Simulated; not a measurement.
System: LiCoO₂, space group P6_3mc (No. 186).

The given structure:
```xyz
8
Lattice="2.7969 0.0000 0.0000 -1.3984 2.4222 0.0000 0.0000 0.0000 9.4634" Properties=species:S:1:pos:R:3 pbc="T T T"
Li    0.0000    1.6148    7.1739
Li    1.3984    0.8074    2.4422
Co    0.0000    1.6148    4.7364
Co    1.3984    0.8074    0.0047
O     0.0000    0.0000    3.7070
O     0.0000    0.0000    8.4388
O     0.0000    1.6148    1.0282
O     1.3984    0.8074    5.7599
```

Method: Born effective charges by linear response at the zone centre, in units of the proton charge, Cartesian axes of the given cell; DFT, PBE, plane waves, PAW. Level: PBE, no spin polarisation.

periodic directions 3; potentials PAW; wave cutoff 420 eV; k mesh 9×9×2.

Predict the mean Born effective charge of each atom. The cases: Li 1; Li 2; Co 1; Co 2; O 1; O 2; O 3; O 4.

Co 1 and Co 2 share the largest size, 2.21 e, and the charges add up to 0.00 e. Co 1 and Co 2 are equally anisotropic; for Co 1: its diagonal components run from 1.02 to 2.81 e.

```csv
atom,mean Born effective charge (e),Born charge xx (e),Born charge zz (e)
Li 1,1.31,1.080,1.763
Li 2,1.31,1.080,1.763
Co 1,2.21,2.811,1.022
Co 2,2.21,2.811,1.022
O 1,-1.85,-2.062,-1.424
O 2,-1.85,-2.062,-1.424
O 3,-1.67,-1.829,-1.361
O 4,-1.67,-1.829,-1.361
```

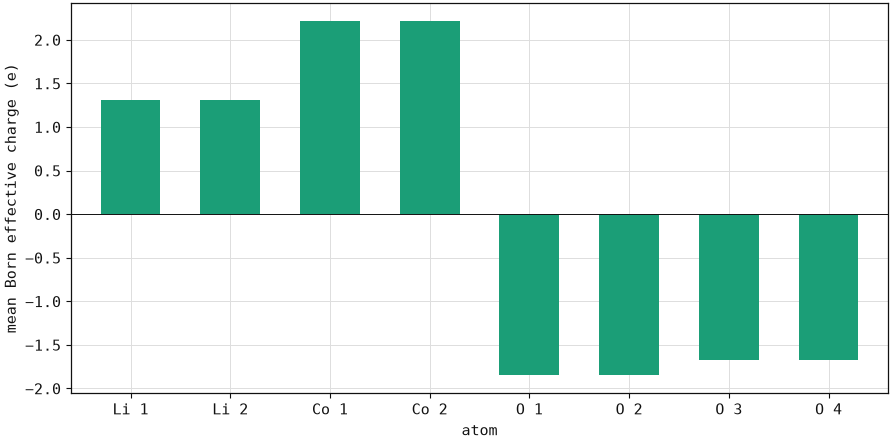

Caveats: run without spin, though Co often carries a moment.

Cost: the run behind this (8 atoms in its input) took 44 s of wall time on 4 threads of Arm Neoverse V1, with a peak memory of 0.82 GiB. Command: `dft run input.yaml --threads 4 --pin off --max-ram 7372MiB --backend cpu --events-out ev --progress --plain --runs-dir out`. The host was shared, and the program was a development build.
